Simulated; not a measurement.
# Angle-resolved view of monolayer FeSi2Se4, part 3 of 3

Aim: the bands that angle-resolved photoemission would see on monolayer FeSi2Se4, and the vacuum level.

DFT, PBE, plane-wave PAW, default files, scalar-relativistic (the session's first sound run).

So far, work function, upper face (eV): step 3 (relaxing the atoms) 4.74; step 4 (layer-resolved bands, DOS and potential) 4.75.

### Step 5. With LDA

This step: DFT, LDA, plane-wave PAW, default files, scalar-relativistic.

The run is repeated with LDA on the same cell, to see how much the levels hang on the functional.

input.yaml

```yaml
crystal:
  lattice:
    - [3.604769443, 0.0, 0.0]
    - [0.007115915, 6.513406511, 0.0]
    - [0.0, 0.0, 18.9087076494]
  atoms:
    - { symbol: Se, position: [0.4802903878, 0.1215698113, 0.6027804597] }
    - { symbol: Se, position: [0.9805852459, 0.5880324565, 0.5853737483] }
    - { symbol: Si, position: [0.9799673766, 0.9262281251, 0.5600119876] }
    - { symbol: Fe, position: [0.480812018, 0.452165614, 0.5], spin: 3.0 }
    - { symbol: Si, position: [0.9816566594, 0.9781031029, 0.4399880124] }
    - { symbol: Se, position: [0.9810387901, 0.3162987715, 0.4146262517] }
    - { symbol: Se, position: [0.4813336482, 0.7827614167, 0.3972195403] }
magnetization:
  spin_polarized: true
kpoints:
  mp_grid: { grid: [10, 6, 1] }
scf:
  occupations: { method: fermi_dirac, width: 0.05 }
  n_extra_bands: 11
hamiltonian:
  xc: lda
  pseudopotentials: { kind: paw }
output:
  forces: true
  write_potential: true
  volumetric_format: []
  eigenstates:
    kpoints:
      - [0.5, 0.0, 0.0]
      - [0.46875, 0.0, 0.0]
      - [0.4375, 0.0, 0.0]
      - [0.40625, 0.0, 0.0]
      - [0.375, 0.0, 0.0]
      - [0.34375, 0.0, 0.0]
      # [... 40 more points ...]
      - [0.5, 0.125, 0.0]
      - [0.5, 0.0625, 0.0]
    e_range: [-8.0, 4.0]
    unfold:
      supercell_matrix: [[1, 0, 0], [0, 1, 0], [0, 0, 1]]
      layers:
        axis: 3
        edges: [0.185677, 0.433744, 0.463475, 0.536525, 0.566256, 0.814323]
```

Command:

```sh
$ dft run input.yaml --threads 8 --pin off --max-ram 20480MiB --backend cpu --events-out ev --progress --plain --runs-dir out
```

Numbers of over 12 decimals in the logs are rounded to 6 here.

What it wrote:

```text
[...]
Crystal: 7 atoms, lattice volume = 443.964 Å³
Basis set: ecut = 420 eV, 8623 PW (Γ)
Bands: 55, of which v1, the nominal top of the filled ones, is band 44 counted from 1 (43 counted from 0)
Symmetry: 2 space group operations
[...]
k-points: 32 of 60
[...]
Starting moments: Σ|m| = 3 μB on 1 of 7 sites
[...]
SCF iter  14: F=-27171.261969 eV  HF=-27171.261969 eV  |F-HF|=1.38e-10  |Δ(HF+E_count)|=  1.16e-10  Δρ=1.97e-7 (↑1.94e-7 ↓1.97e-7)  dr2=1.77e-10  dr2_m=8.45e-11  M=3.666 μB ∫|m|=3.723 μB  ethr=1.34e-11  ⟨swp⟩=6.1  Hψ=18265  notcnv=0
SCF 1 converged in 14 iterations: F = -27171.261969 eV  dr2 = 1.77e-10
[...]
SCF converged after 14 iterations
an eigenvalue changed by more than its tolerance at an iteration that met the thresholds in force, so the SCF went on 1 time: the last check found none over its tolerance
Magnetization: 3.6656 μB (45.8328 up, 42.1672 down)
Absolute magnetization: 3.7103 μB (∫|ρ↑−ρ↓|, with the PAW one-centre terms)
[...]
Per-site moments (μB) at R_I (Å): [(0.037182, 0.968473), (0.050980, 0.929941), (0.00212734, 0.929941), (3.168912, 1.062713), (0.00212734, 0.929941), (0.050980, 0.929941), (0.037182, 0.968473)]
Free energy (F): -27171.261969 eV
[...]
Internal energy: -27171.214350 eV  (E = F + TS)
E sigma→0 (E₀):  -27171.238160 eV
Entropy (-TS):   -0.047619 eV (-6.803 meV/atom)
Fermi energy:    -0.395839 eV
[...]
--- Forces (eV/Å), atoms counted from 1 ---
  atom   1  Se    -0.01214343    -0.01405110    -0.25804646
  atom   2  Se     0.00073731    -0.07081444    -0.43681207
  atom   3  Si     0.01764218    -0.01368182     0.03692615
  atom   4  Fe     0.00000000     0.00000000     0.00000000
  atom   5  Si    -0.01764218     0.01368182    -0.03692615
  atom   6  Se    -0.00073731     0.07081444     0.43681207
  atom   7  Se     0.01214343     0.01405110     0.25804646
  max |Σ_I F_I| component: 6.94e-18 eV/Å
--- Band table (eV; the first three rows and the last of 64) ---
  k-point 0 ↑: bands = [... 40 lower, -2.6106, -2.3229, -2.2548, -1.3655, -1.1426, -0.0181, 0.2831, 0.6591, ... 7 higher]
  k-point 1 ↑: bands = [... 40 lower, -2.8063, -2.6179, -2.1097, -1.4497, -1.3336, -0.0589, 0.4877, 0.7826, ... 7 higher]
  k-point 2 ↑: bands = [... 40 lower, -2.7605, -2.5598, -1.8052, -1.7065, -1.6219, -0.1284, 0.6117, 0.9194, ... 7 higher]
  k-point 31 ↓: bands = [... 40 lower, -2.5816, -0.8349, -0.6730, 0.0997, 0.4095, 0.7978, 1.0102, 1.4334, ... 7 higher]
```

Wall time 50 s (8 threads of Arm Neoverse V2, shared host); peak memory 1.9 GiB.

This step gave:

- free energy: -27171.2620 eV
- energy at zero smearing: -27171.2382 eV
- smearing term TS: 0.04762 eV
- Fermi energy: -0.3958 eV
- magnetization: 3.666 μB
- absolute magnetization: 3.710 μB
- site moments: 0.03718, 0.05098, 0.002127, 3.169, 0.002127, 0.05098, 0.03718 μB
- work function, upper face: 5.013 eV
- work function, lower face: 5.013 eV

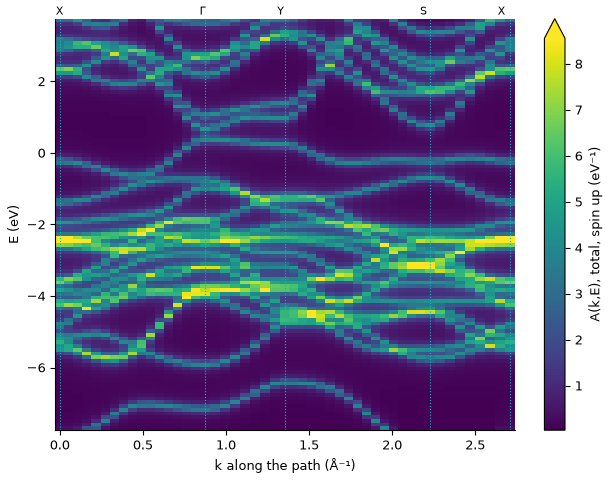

A(k,E), total, spin up over k along the path and E. Zero: Fermi level.

Peaks of A(k,E) at the labelled points: for each region the eleven nearest the zero at most, each over 6 % of that point's highest, and the highest may be left out; weight and spread sum the levels within three half widths or 0.3 eV, so near peaks share levels. Peaks of the spectral function, the first 40 of 132 rows:

| point | weight on | E (eV) | A (1/eV) | weight near the peak | rms spread of levels (eV) |
| --- | --- | --- | --- | --- | --- |
| X | total | -2.76 | 5.777 | 3 | 0.122 |
| X | total | -2.38 | 16.32 | 6 | 0.088 |
| X | total | -1.92 | 6.668 | 2 | 0.049 |
| X | total | -1.38 | 4.451 | 1 | 0 |
| X | total | -0.22 | 5.327 | 3 | 0.104 |
| X | total | -0.04 | 7.129 | 3 | 0.104 |
| X | total | 0.5 | 4.577 | 1 | 0 |
| X | total | 0.82 | 4.481 | 1 | 0 |
| X | total | 1.5 | 4.291 | 1 | 0 |
| X | total | 2.34 | 11.85 | 4 | 0.063 |
| X | total | 2.94 | 8.499 | 4 | 0.115 |
| X | top | -3.6 | 1.643 | 1.061 | 0.11 |
| X | top | -2.78 | 1.468 | 0.351 | 0.076 |
| X | top | -2.38 | 3.313 | 0.996 | 0.055 |
| X | top | -1.92 | 1.743 | 0.539 | 0.049 |
| X | top | -1.38 | 0.993 | 0.223 | 0 |
| X | top | -0.22 | 0.851 | 0.269 | 0.092 |
| X | top | 0.82 | 0.371 | 0.082 | 0 |
| X | top | 1.5 | 0.55 | 0.122 | 0 |
| X | top | 2.34 | 2.966 | 0.992 | 0.063 |
| X | top | 2.94 | 3.128 | 1.406 | 0.115 |
| X | top | 3.16 | 2.687 | 1.406 | 0.115 |
| X | middle | -2.46 | 7.066 | 3.162 | 0.091 |
| X | middle | -2.4 | 7.211 | 3.162 | 0.091 |
| X | middle | -1.92 | 2.101 | 0.593 | 0.049 |
| X | middle | -1.38 | 1.963 | 0.446 | 0 |
| X | middle | -0.02 | 5.691 | 2.112 | 0.092 |
| X | middle | 0.5 | 4.113 | 0.934 | 0 |
| X | middle | 0.82 | 3.319 | 0.744 | 0 |
| X | middle | 1.5 | 2.73 | 0.653 | 0 |
| X | middle | 2.36 | 3.493 | 1.196 | 0.064 |
| X | middle | 2.96 | 0.871 | 0.476 | 0.11 |
| X | middle | 3.16 | 1.29 | 0.476 | 0.11 |
| Γ | total | -1.88 | 9.986 | 5 | 0.124 |
| Γ | total | -1.76 | 9.647 | 5 | 0.124 |
| Γ | total | -0.86 | 7.141 | 3 | 0.091 |
| Γ | total | -0.34 | 4.802 | 1 | 0 |
| Γ | total | 0.12 | 7.97 | 3 | 0.129 |
| Γ | total | 0.38 | 5.465 | 4 | 0.236 |
| Γ | total | 0.7 | 8.585 | 3 | 0.143 |

From the Fermi level. Table of planar mean, electrostatic potential by z:

```
z (Å)  planar mean, electrostatic potential (eV)
    0                                       5.01
    1                                       5.01
    2                                       5.01
    3                                       5.01
    4                                       5.01
    5                                       4.99
    6                                       4.63
    7                                     -0.891
    8                                      -7.80
    9                                      -3.25
   10                                      -3.52
   11                                      -7.37
   12                                    -0.0107
   13                                       4.73
   14                                       5.00
   15                                       5.01
   16                                       5.01
   17                                       5.01
   18                                       5.01
```

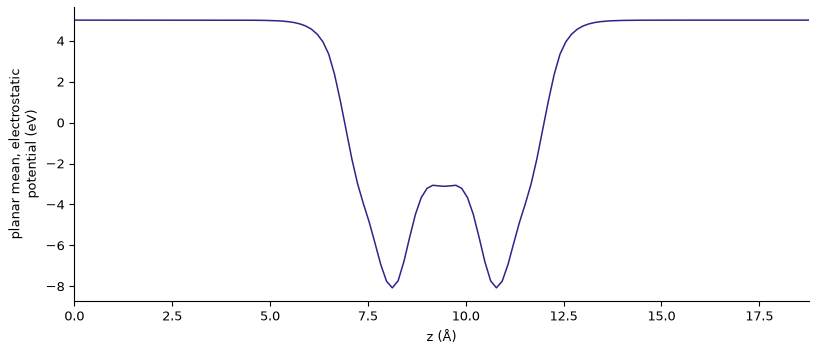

Planar mean, electrostatic potential against z.

Levels are drawn here with a half width of 0.08 eV, so heights of A(k,E) don't compare between steps with other widths.

Side by side:

```
                      quantity  this run  base run  difference
work function, upper face (eV)    5.0127    4.7498       0.263
work function, lower face (eV)    5.0127    4.7498       0.263
```

One result that differs is the work function, upper face, 5.01 eV against 4.75 eV.

The cell carries a net spin moment of 3.67 μB and an absolute one of 3.71 μB.

### Step 6. Summary of results

| Quantity | Value |
| --- | --- |
| work function | 4.75 eV |
| Fe 3d centre of the filled part above −10 eV, from the plotted curve, layer 3 | -2.44 eV |

The Fermi level of monolayer FeSi2Se4 lies 4.75 eV below the vacuum. At 21.2 eV the valence spectrum has its highest listed peaks within 10.8 eV at 0.3 eV (Se 4p), 2.5 eV (Se 4p), 3.5 eV (Se 4p) and 5.2 eV (Se 4p). At 1486.7 eV the valence spectrum has its highest listed peaks within 13 eV at 0.2 eV (Se 4p), 2.5 eV (Se 4p), 3.5 eV (Se 4p), 5.2 eV (Se 4p) and 8.8 eV (mixed, Se 4s leading), and the deeper Se 4s line at 13.3 eV is higher still. The shell named is the one with most of the intensity, cross sections included, not always the one with most states there. In the main run, from 1486.7 eV towards hard X-rays the Se 4s share grows by 31 points, as its cross section falls more slowly with photon energy than those of the shells it gains on. With LDA, the work function moves from 4.75 to 5.01 eV. The state is magnetic, reached from one typed start. The structure comes from a computed Materials Project entry, not from a measurement. Small or evenly spaced maxima in the DOS and spectra can be ripples of the k-mesh.

[Logs are printed without paths, hosts, clocks, repeated set-up lines and the standing remarks that a program may print on its own settings, such as how far it seeks lower states.]

[Hosts, paths, dates, database ids (printed as entryN), source tags and the programs' standing remarks are cut or masked in the printed files.]

[Maps of the electrostatic potential energy from the program leave out the sawtooth potential of an applied field or a dipole correction, so their vacuum need not be flat; work functions include it.]
